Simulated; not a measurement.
# The cluster Zn8H26S8: single points with varied inputs

Aim: run the cluster Zn8H26S8 under a spread of inputs, and see what each costs and gives.

Method: the settings change from run to run; program: unnamed code, Gaussian basis.

## Step 1: The geometry

The geometry comes from an earlier relaxation with PBE-D4/def2-SVP, loosely relaxed; it is a stationary point, not always the lowest conformer.

42 atoms, charge 0, spin multiplicity 1.

Atoms are counted from 1 here; the program's logs count them from 0.

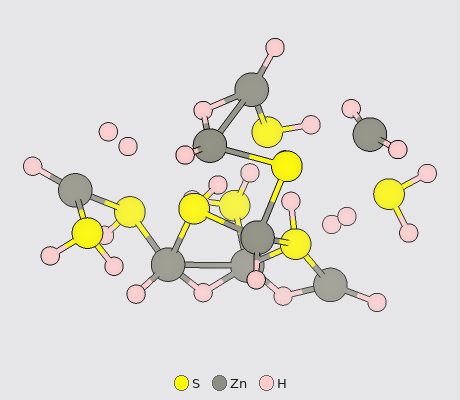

The geometry (sulfur yellow, zinc grey, hydrogen pink).

As a file:

| atom | x (Å) | y (Å) | z (Å) |
| --- | --- | --- | --- |
| S1 | -2.44494 | -2.91154 | -0.66899 |
| Zn2 | -4.60037 | -2.24192 | 0.14539 |
| S3 | -4.25955 | -1.60283 | 2.46758 |
| S4 | 0.77296 | -2.34481 | -2.21619 |
| Zn5 | -1.09213 | -2.54827 | 1.29820 |
| S6 | -1.39188 | -0.17405 | 1.06781 |
| Zn7 | -2.15155 | 2.44173 | 0.99374 |
| S8 | 0.20630 | 1.09725 | -2.13142 |
| Zn9 | 1.45178 | -2.34700 | 0.11798 |
| S10 | 2.10708 | -0.14758 | 0.76789 |
| Zn11 | 0.40119 | 0.93668 | 2.38890 |
| S12 | 0.28528 | 2.94825 | 1.04214 |
| Zn13 | -1.22056 | 2.97526 | -1.56820 |
| Zn14 | 4.01114 | -1.63825 | 0.21993 |
| S15 | 4.16988 | 1.94819 | -0.74264 |
| Zn16 | 2.38780 | 4.25356 | -0.37708 |
| H17 | -2.65893 | -4.25798 | -0.70763 |
| H18 | -0.56877 | -2.56314 | -1.93857 |
| H19 | -4.55672 | -0.18824 | -0.67785 |
| H20 | -5.98414 | -2.58055 | -0.48663 |
| H21 | -4.98801 | -2.64904 | 2.95762 |
| H22 | -2.95127 | -2.34249 | 2.58241 |
| H23 | 3.69998 | -1.40364 | -2.13222 |
| H24 | 0.59214 | -0.93642 | -2.33132 |
| H25 | -1.85760 | -2.97290 | 2.67044 |
| H26 | -0.78903 | 0.03777 | -0.14610 |
| H27 | -3.05945 | 2.77236 | 2.21594 |
| H28 | 1.30482 | 1.90907 | -2.33455 |
| H29 | -3.87492 | -0.10021 | -0.31040 |
| H30 | 3.03681 | -3.03757 | 0.00448 |
| H31 | 0.45319 | -3.23511 | 1.09304 |
| H32 | 1.56939 | 0.35691 | -0.41929 |
| H33 | 0.65256 | 0.64322 | 3.89750 |
| H34 | 0.49322 | 2.15979 | -0.07787 |
| H35 | -2.43799 | 2.20309 | -0.65426 |
| H36 | -1.17425 | 4.37752 | -2.23778 |
| H37 | 3.88627 | -0.67397 | -1.93666 |
| H38 | 5.51106 | -1.33568 | 0.45809 |
| H39 | 5.03494 | 2.75181 | -1.42999 |
| H40 | 5.12650 | 1.58854 | 0.16435 |
| H41 | 3.03443 | 5.13847 | 0.74209 |
| H42 | 1.87333 | 3.69371 | -1.76987 |

## Step 2: PBEsol/6-31G*

This run has multiplicity 3, atoms shaken by 0.15 Å, density fitting with def2-universal-jkfit, D3(BJ) with three-body dispersion.

Input file in.yaml:

```yaml
crystal:
  periodic: [false, false, false]
  atoms:
    - {symbol: S, position_ang: [-2.599971, -3.058846, -0.634571]}
    - {symbol: Zn, position_ang: [-4.519503, -2.068566, 0.182027]}
    - {symbol: S, position_ang: [-4.046793, -1.754296, 2.517208]}
    - {symbol: S, position_ang: [0.612260, -2.173295, -2.391408]}
    - {symbol: Zn, position_ang: [-1.124889, -2.464478, 1.145288]}
    - {symbol: S, position_ang: [-1.129447, -0.309250, 1.080670]}
    - {symbol: Zn, position_ang: [-2.094379, 2.305021, 0.624318]}
    - {symbol: S, position_ang: [0.547271, 0.958575, -2.310522]}
    - {symbol: Zn, position_ang: [1.796358, -2.656198, 0.078972]}
    - {symbol: S, position_ang: [2.283582, -0.007956, 0.799409]}
    - {symbol: Zn, position_ang: [0.439750, 1.160286, 2.369024]}
    - {symbol: S, position_ang: [0.401136, 2.952005, 1.045080]}
    - {symbol: Zn, position_ang: [-1.310232, 3.039265, -1.733539]}
    - {symbol: Zn, position_ang: [4.248289, -1.453529, 0.398804]}
    - {symbol: S, position_ang: [4.101465, 2.143512, -0.767689]}
    - {symbol: Zn, position_ang: [2.414336, 4.479005, -0.684593]}
    - {symbol: H, position_ang: [-2.793591, -4.484101, -0.728530]}
    - {symbol: H, position_ang: [-0.528522, -2.470831, -1.810221]}
    - {symbol: H, position_ang: [-4.500448, -0.364667, -0.587117]}
    - {symbol: H, position_ang: [-5.957010, -2.810207, -0.686334]}
    - {symbol: H, position_ang: [-4.877610, -2.534329, 2.898028]}
    - {symbol: H, position_ang: [-2.852623, -2.298710, 2.470271]}
    - {symbol: H, position_ang: [3.625968, -1.252289, -2.221040]}
    - {symbol: H, position_ang: [0.566417, -0.794245, -2.367288]}
    - {symbol: H, position_ang: [-1.996866, -2.779928, 2.823644]}
    - {symbol: H, position_ang: [-0.811773, 0.177394, -0.325659]}
    - {symbol: H, position_ang: [-3.157275, 2.979236, 2.316757]}
    - {symbol: H, position_ang: [1.466948, 1.989925, -2.263574]}
    - {symbol: H, position_ang: [-3.780278, -0.275793, -0.151455]}
    - {symbol: H, position_ang: [2.945346, -2.822062, -0.005464]}
    - {symbol: H, position_ang: [0.486176, -3.218976, 1.098902]}
    - {symbol: H, position_ang: [1.494924, 0.479423, -0.406333]}
    - {symbol: H, position_ang: [0.516990, 0.464890, 4.172813]}
    - {symbol: H, position_ang: [0.560512, 2.087056, -0.134940]}
    - {symbol: H, position_ang: [-2.510182, 2.130876, -0.455619]}
    - {symbol: H, position_ang: [-1.450880, 4.538794, -2.284148]}
    - {symbol: H, position_ang: [4.048729, -0.796576, -1.791131]}
    - {symbol: H, position_ang: [5.534451, -0.968106, 0.631318]}
    - {symbol: H, position_ang: [4.926907, 2.423107, -1.620970]}
    - {symbol: H, position_ang: [5.205530, 1.704445, 0.078543]}
    - {symbol: H, position_ang: [3.187959, 5.199922, 0.975592]}
    - {symbol: H, position_ang: [1.789441, 3.655686, -2.064784]}
basis:
  gaussian: {orbitals: "6-31G*", fitting: {mean_field: def2-universal-jkfit}}
magnetization: {spin_polarized: true, initial_magnetization: 2}
hamiltonian: {xc: {name: PBEsol}, dispersion: d3bjatm}
output: {forces: true}
```

Command:

```
> dft run in.yaml --threads 2 --pin off --events-out ev --progress --plain --max-ram 32768MiB --backend cuda --devices 0, --max-vram 18GiB
```

What it wrote:

```text
Functional definition: PBEsol
  name "PBEsol"
  cite "Perdew et al., Phys. Rev. Lett. 100, 136406 (2008) doi:10.1103/PhysRevLett.100.136406"
  cite "Perdew, Burke & Ernzerhof, Phys. Rev. Lett. 77, 3865 (1996) doi:10.1103/PhysRevLett.77.3865"
  parent pbesol
  exchange = pbesol_x
  correlation = pbesol_c
3604 factors; integrals over basis functions are off by at most 2.7e-1 eV
mean field evaluation 1: about -473799.7331 eV, gradient 1.1e2 eV
mean field evaluation 2: about -473695.6081 eV, gradient 2.2e2 eV
mean field evaluation 4: about -473821.5748 eV, gradient 3.9e1 eV
mean field evaluation 8: about -473832.7537 eV, gradient 1.2e1 eV
mean field evaluation 16: about -473834.7927 eV, gradient 3.9e0 eV
mean field evaluation 32: about -473834.9418 eV, gradient 4.0e-4 eV
mean field evaluation 64: about -473834.8464 eV, gradient 2.4e0 eV
mean field evaluation 96: about -473834.9251 eV, gradient 9.2e-3 eV
mean field evaluation 128: about -473834.6090 eV, gradient 4.5e-1 eV
mean field evaluation 160: about -473834.8208 eV, gradient 1.6e-1 eV
mean field -473834.94176649 eV, -17413.1129330594 hartree, gradient 2.8e-6 eV, S^2 2.007464; 7 other end points of the search recorded, 0 dependent functions left out
the calculation of the forces begins
reference -473834.94188191 eV, -17413.1129373010 hartree; 198, 196 occupied and 294, 296 virtual orbitals, 3604 factors
Total energy: -473836.36505897 eV, -17413.1652380935 hartree
Atom 0 at    -2.599971    -3.058846    -0.634571 Å, force     0.486594    -1.346237    -0.080556 eV/Å
Atom 1 at    -4.519503    -2.068566     0.182027 Å, force    -1.337381    -1.343781    -0.535550 eV/Å
Atom 2 at    -4.046793    -1.754296     2.517208 Å, force    -1.752473     7.522624    -2.768877 eV/Å
Atom 3 at     0.612260    -2.173295    -2.391408 Å, force     2.072949    -1.889725     0.032110 eV/Å
Atom 4 at    -1.124889    -2.464478     1.145288 Å, force     0.485074    -1.552049     0.622526 eV/Å
Atom 5 at    -1.129447    -0.309250     1.080670 Å, force     0.045834     2.339599    -1.654297 eV/Å
Atom 6 at    -2.094379     2.305021     0.624318 Å, force     4.084557     1.654769    11.311430 eV/Å
Atom 7 at     0.547271     0.958575    -2.310522 Å, force    -0.791629     1.842825     0.855622 eV/Å
Atom 8 at     1.796358    -2.656198     0.078972 Å, force   -12.121693     2.304381     0.812334 eV/Å
Atom 9 at     2.283582    -0.007956     0.799409 Å, force    -1.006131    -0.064095    -0.747252 eV/Å
Atom 10 at     0.439750     1.160286     2.369024 Å, force     0.409422    -1.749698     1.604651 eV/Å
Atom 11 at     0.401136     2.952005     1.045080 Å, force    -0.691901    -0.360864    -1.331721 eV/Å
Atom 12 at    -1.310232     3.039265    -1.733539 Å, force     0.266938    -0.149709    -0.125841 eV/Å
Atom 13 at     4.248289    -1.453529     0.398804 Å, force    -3.341389    -0.459425    -0.494631 eV/Å
Atom 14 at     4.101465     2.143512    -0.767689 Å, force    -2.012245    -1.755055     4.434011 eV/Å
Atom 15 at     2.414336     4.479005    -0.684593 Å, force     0.275991    -0.400214     1.125490 eV/Å
Atom 16 at    -2.793591    -4.484101    -0.728530 Å, force     0.057840     1.700056     0.304912 eV/Å
Atom 17 at    -0.528522    -2.470831    -1.810221 Å, force    -1.584727    -0.078602     0.549946 eV/Å
Atom 18 at    -4.500448    -0.364667    -0.587117 Å, force     1.050632     0.204070     0.636671 eV/Å
Atom 19 at    -5.957010    -2.810207    -0.686334 Å, force     1.344379     0.955947     1.055107 eV/Å
Atom 20 at    -4.877610    -2.534329     2.898028 Å, force    -3.708527    -4.432222     2.088452 eV/Å
Atom 21 at    -2.852623    -2.298710     2.470271 Å, force     2.957955    -2.298831     0.563987 eV/Å
Atom 22 at     3.625968    -1.252289    -2.221040 Å, force    -0.151810    -0.178185    -0.233164 eV/Å
Atom 23 at     0.566417    -0.794245    -2.367288 Å, force    -0.012477     0.386076     0.077947 eV/Å
Atom 24 at    -1.996866    -2.779928     2.823644 Å, force     2.275939    -0.488334    -1.165455 eV/Å
Atom 25 at    -0.811773     0.177394    -0.325659 Å, force    -0.210852    -0.737910     1.659038 eV/Å
Atom 26 at    -3.157275     2.979236     2.316757 Å, force     0.625467    -0.232687    -0.822012 eV/Å
Atom 27 at     1.466948     1.989925    -2.263574 Å, force     0.187416     0.091289    -0.126890 eV/Å
Atom 28 at    -3.780278    -0.275793    -0.151455 Å, force    -0.944628     0.105712    -0.669639 eV/Å
Atom 29 at     2.945346    -2.822062    -0.005464 Å, force    12.092682    -1.834334    -0.754991 eV/Å
Atom 30 at     0.486176    -3.218976     1.098902 Å, force     0.040128     0.413167    -0.562502 eV/Å
Atom 31 at     1.494924     0.479423    -0.406333 Å, force     0.936738    -0.695089     0.703495 eV/Å
Atom 32 at     0.516990     0.464890     4.172813 Å, force    -0.066008     0.946297    -1.931993 eV/Å
Atom 33 at     0.560512     2.087056    -0.134940 Å, force    -0.207722     0.806671     0.742579 eV/Å
Atom 34 at    -2.510182     2.130876    -0.455619 Å, force    -3.873161    -1.506741   -10.501181 eV/Å
Atom 35 at    -1.450880     4.538794    -2.284148 Å, force     0.161762    -0.461319     0.240366 eV/Å
Atom 36 at     4.048729    -0.796576    -1.791131 Å, force     0.134336     0.214755     0.129896 eV/Å
Atom 37 at     5.534451    -0.968106     0.631318 Å, force     2.249258     0.544161     0.357591 eV/Å
Atom 38 at     4.926907     2.423107    -1.620970 Å, force     3.332855     1.399356    -3.896798 eV/Å
Atom 39 at     5.205530     1.704445     0.078543 Å, force    -1.470325     0.503195    -0.673622 eV/Å
Atom 40 at     3.187959     5.199922     0.975592 Å, force    -0.859056    -0.629742    -1.887370 eV/Å
Atom 41 at     1.789441     3.655686    -2.064784 Å, force     0.569389     0.709896     1.056181 eV/Å
Dipole moment:     0.413649    -0.737756    -0.370602 e Å
```

Wall time 46 s (1 × H100 (card shared with other runs) with 2 threads of AMD EPYC 7R13, shared host); peak host memory 1.7 GiB.

Largest force 12.365 eV/Å, dipole 4.44 D, ⟨S²⟩ 2.007.

## Step 3: r2SCAN50/def2-SVP

Set apart from the defaults: multiplicity 3, density fitting with def2-universal-jkfit, D3(BJ) dispersion.

Input file in.yaml:

```yaml
crystal:
  periodic: [false, false, false]
  atoms:
    - {symbol: S, position_ang: [-2.444938, -2.911535, -0.668990]}
    - {symbol: Zn, position_ang: [-4.600367, -2.241921, 0.145395]}
    - {symbol: S, position_ang: [-4.259552, -1.602828, 2.467575]}
    - {symbol: S, position_ang: [0.772959, -2.344808, -2.216188]}
    - {symbol: Zn, position_ang: [-1.092132, -2.548267, 1.298197]}
    - {symbol: S, position_ang: [-1.391876, -0.174045, 1.067813]}
    - {symbol: Zn, position_ang: [-2.151549, 2.441731, 0.993742]}
    - {symbol: S, position_ang: [0.206298, 1.097252, -2.131420]}
    - {symbol: Zn, position_ang: [1.451775, -2.347003, 0.117976]}
    - {symbol: S, position_ang: [2.107076, -0.147579, 0.767891]}
    - {symbol: Zn, position_ang: [0.401186, 0.936685, 2.388901]}
    - {symbol: S, position_ang: [0.285280, 2.948251, 1.042143]}
    - {symbol: Zn, position_ang: [-1.220564, 2.975255, -1.568203]}
    - {symbol: Zn, position_ang: [4.011139, -1.638247, 0.219929]}
    - {symbol: S, position_ang: [4.169876, 1.948195, -0.742636]}
    - {symbol: Zn, position_ang: [2.387800, 4.253561, -0.377081]}
    - {symbol: H, position_ang: [-2.658931, -4.257978, -0.707627]}
    - {symbol: H, position_ang: [-0.568769, -2.563136, -1.938572]}
    - {symbol: H, position_ang: [-4.556717, -0.188245, -0.677850]}
    - {symbol: H, position_ang: [-5.984142, -2.580552, -0.486634]}
    - {symbol: H, position_ang: [-4.988010, -2.649043, 2.957622]}
    - {symbol: H, position_ang: [-2.951270, -2.342486, 2.582408]}
    - {symbol: H, position_ang: [3.699983, -1.403637, -2.132222]}
    - {symbol: H, position_ang: [0.592144, -0.936420, -2.331320]}
    - {symbol: H, position_ang: [-1.857603, -2.972896, 2.670440]}
    - {symbol: H, position_ang: [-0.789032, 0.037774, -0.146097]}
    - {symbol: H, position_ang: [-3.059449, 2.772358, 2.215939]}
    - {symbol: H, position_ang: [1.304817, 1.909067, -2.334546]}
    - {symbol: H, position_ang: [-3.874919, -0.100215, -0.310403]}
    - {symbol: H, position_ang: [3.036805, -3.037567, 0.004484]}
    - {symbol: H, position_ang: [0.453188, -3.235109, 1.093036]}
    - {symbol: H, position_ang: [1.569393, 0.356910, -0.419294]}
    - {symbol: H, position_ang: [0.652560, 0.643220, 3.897503]}
    - {symbol: H, position_ang: [0.493215, 2.159786, -0.077865]}
    - {symbol: H, position_ang: [-2.437988, 2.203090, -0.654257]}
    - {symbol: H, position_ang: [-1.174246, 4.377522, -2.237783]}
    - {symbol: H, position_ang: [3.886271, -0.673972, -1.936661]}
    - {symbol: H, position_ang: [5.511057, -1.335682, 0.458087]}
    - {symbol: H, position_ang: [5.034936, 2.751808, -1.429991]}
    - {symbol: H, position_ang: [5.126500, 1.588535, 0.164350]}
    - {symbol: H, position_ang: [3.034432, 5.138466, 0.742088]}
    - {symbol: H, position_ang: [1.873335, 3.693709, -1.769866]}
basis:
  gaussian: {orbitals: def2-SVP, fitting: {mean_field: def2-universal-jkfit}}
magnetization: {spin_polarized: true, initial_magnetization: 2}
hamiltonian: {xc: {name: r2SCAN50}, dispersion: d3bj}
output: {forces: true}
```

Launched as before.

What it wrote:

```text
Warning: the engine holds no damping parameters fitted to this dispersion correction and functional, so the run takes those fitted to r2scan50 beside the three-body term, which d3bj leaves out (hamiltonian.dispersion, under Limitations)
Functional definition: r2SCAN50
  name "r2SCAN50"
  cite "Bursch, Neugebauer, Ehlert & Grimme, J. Chem. Phys. 156, 134105 (2022) doi:10.1063/5.0086040"
  cite "Furness, Kaplan, Ning, Perdew & Sun, J. Phys. Chem. Lett. 11, 8208 (2020) doi:10.1021/acs.jpclett.0c02405"
  cite "Furness, Kaplan, Ning, Perdew & Sun, J. Phys. Chem. Lett. 11, 9248 (2020) doi:10.1021/acs.jpclett.0c03077"
  parent r2scan
  parameter a = 0.5
  parameter k0 = 0.174
  parameter k1 = 0.065
  parameter a1 = 4.9479
  exchange = (1 - a)*r2scan_x(k0 = k0, k1 = k1, a1 = a1) + a*exact_x
  correlation = r2scan_c
3604 factors; integrals over basis functions are off by at most 3.3e-1 eV
mean field evaluation 1: about -474350.8708 eV, gradient 3.3e1 eV
mean field evaluation 2: about -474351.2078 eV, gradient 3.5e1 eV
mean field evaluation 4: about -474355.4166 eV, gradient 4.4e0 eV
mean field evaluation 8: about -474355.7301 eV, gradient 1.3e0 eV
mean field evaluation 16: about -474356.2992 eV, gradient 2.3e-4 eV
mean field -474356.29918812 eV, -17432.2724649158 hartree, gradient 1.3e-5 eV, S^2 2.012661; 2 other end points of the search recorded, 0 dependent functions left out
the calculation of the forces begins
reference -474356.29921608 eV, -17432.2724659433 hartree; 198, 196 occupied and 324, 326 virtual orbitals, 3604 factors
Total energy: -474357.50079176 eV, -17432.3166230349 hartree
Atom 0 at    -2.444938    -2.911535    -0.668990 Å, force    -0.381588    -0.658270     0.457018 eV/Å
Atom 1 at    -4.600367    -2.241921     0.145395 Å, force     0.050304     0.163130    -0.071036 eV/Å
Atom 2 at    -4.259552    -1.602828     2.467575 Å, force    -2.217198     1.002628    -0.546886 eV/Å
Atom 3 at     0.772959    -2.344808    -2.216188 Å, force    -0.849360     0.729065     0.112509 eV/Å
Atom 4 at    -1.092132    -2.548267     1.298197 Å, force     0.984924     0.127555    -1.539328 eV/Å
Atom 5 at    -1.391876    -0.174045     1.067813 Å, force     0.149127    -0.037001    -0.284921 eV/Å
Atom 6 at    -2.151549     2.441731     0.993742 Å, force    -0.032945     0.058636     0.125490 eV/Å
Atom 7 at     0.206298     1.097252    -2.131420 Å, force     0.487670     0.678870    -0.148351 eV/Å
Atom 8 at     1.451775    -2.347003     0.117976 Å, force     0.312276    -0.267590    -0.087136 eV/Å
Atom 9 at     2.107076    -0.147579     0.767891 Å, force    -0.315502     0.160068    -0.608457 eV/Å
Atom 10 at     0.401186     0.936685     2.388901 Å, force     0.188294     0.018976    -0.046451 eV/Å
Atom 11 at     0.285280     2.948251     1.042143 Å, force    -0.108030    -0.567805    -0.556958 eV/Å
Atom 12 at    -1.220564     2.975255    -1.568203 Å, force     0.123958    -0.093718    -0.256449 eV/Å
Atom 13 at     4.011139    -1.638247     0.219929 Å, force     0.110086    -0.077095    -0.059516 eV/Å
Atom 14 at     4.169876     1.948195    -0.742636 Å, force     1.057528     0.283002     0.096075 eV/Å
Atom 15 at     2.387800     4.253561    -0.377081 Å, force    -0.000059     0.059381     0.067180 eV/Å
Atom 16 at    -2.658931    -4.257978    -0.707627 Å, force     0.127794     0.636742    -0.006823 eV/Å
Atom 17 at    -0.568769    -2.563136    -1.938572 Å, force     0.821621     0.081250    -0.245073 eV/Å
Atom 18 at    -4.556717    -0.188245    -0.677850 Å, force     0.512390     0.076791     0.291083 eV/Å
Atom 19 at    -5.984142    -2.580552    -0.486634 Å, force     0.053492     0.003993     0.070118 eV/Å
Atom 20 at    -4.988010    -2.649043     2.957622 Å, force     0.685503     0.212956    -0.071735 eV/Å
Atom 21 at    -2.951270    -2.342486     2.582408 Å, force     1.683449    -1.614025     0.946570 eV/Å
Atom 22 at     3.699983    -1.403637    -2.132222 Å, force     0.132326     0.593258     0.200163 eV/Å
Atom 23 at     0.592144    -0.936420    -2.331320 Å, force     0.136711    -0.782714    -0.044306 eV/Å
Atom 24 at    -1.857603    -2.972896     2.670440 Å, force    -1.780905     0.260555     1.064612 eV/Å
Atom 25 at    -0.789032     0.037774    -0.146097 Å, force    -0.231711    -0.199085     0.496994 eV/Å
Atom 26 at    -3.059449     2.772358     2.215939 Å, force     0.022064    -0.031396    -0.046233 eV/Å
Atom 27 at     1.304817     1.909067    -2.334546 Å, force    -0.685404    -0.520715     0.092208 eV/Å
Atom 28 at    -3.874919    -0.100215    -0.310403 Å, force    -0.552224    -0.124892    -0.270620 eV/Å
Atom 29 at     3.036805    -3.037567     0.004484 Å, force     0.143661     0.237756    -0.021706 eV/Å
Atom 30 at     0.453188    -3.235109     1.093036 Å, force     0.202976     0.145602    -0.158176 eV/Å
Atom 31 at     1.569393     0.356910    -0.419294 Å, force     0.388277    -0.267388     0.622220 eV/Å
Atom 32 at     0.652560     0.643220     3.897503 Å, force    -0.051113     0.008040    -0.033067 eV/Å
Atom 33 at     0.493215     2.159786    -0.077865 Å, force    -0.061286     0.427659     0.618556 eV/Å
Atom 34 at    -2.437988     2.203090    -0.654257 Å, force     0.079256     0.073171     0.064468 eV/Å
Atom 35 at    -1.174246     4.377522    -2.237783 Å, force    -0.043076    -0.018938     0.054332 eV/Å
Atom 36 at     3.886271    -0.673972    -1.936661 Å, force    -0.145237    -0.593571    -0.175920 eV/Å
Atom 37 at     5.511057    -1.335682     0.458087 Å, force    -0.017465     0.041313     0.017953 eV/Å
Atom 38 at     5.034936     2.751808    -1.429991 Å, force    -0.479838    -0.416514     0.308509 eV/Å
Atom 39 at     5.126500     1.588535     0.164350 Å, force    -0.562138     0.173830    -0.420567 eV/Å
Atom 40 at     3.034432     5.138466     0.742088 Å, force    -0.034002    -0.083161    -0.146959 eV/Å
Atom 41 at     1.873335     3.693709    -1.769866 Å, force     0.095392     0.099652     0.140615 eV/Å
Dipole moment:    -0.168866    -2.057014    -0.239810 e Å
```

It took 21 s on 1 × H100 (card shared with other runs) with 2 threads of AMD EPYC 7R13, shared host; peak host memory 3.9 GiB.

Largest force 2.517 eV/Å, dipole 9.98 D, ⟨S²⟩ 2.013.

[end of part 1 of 2]
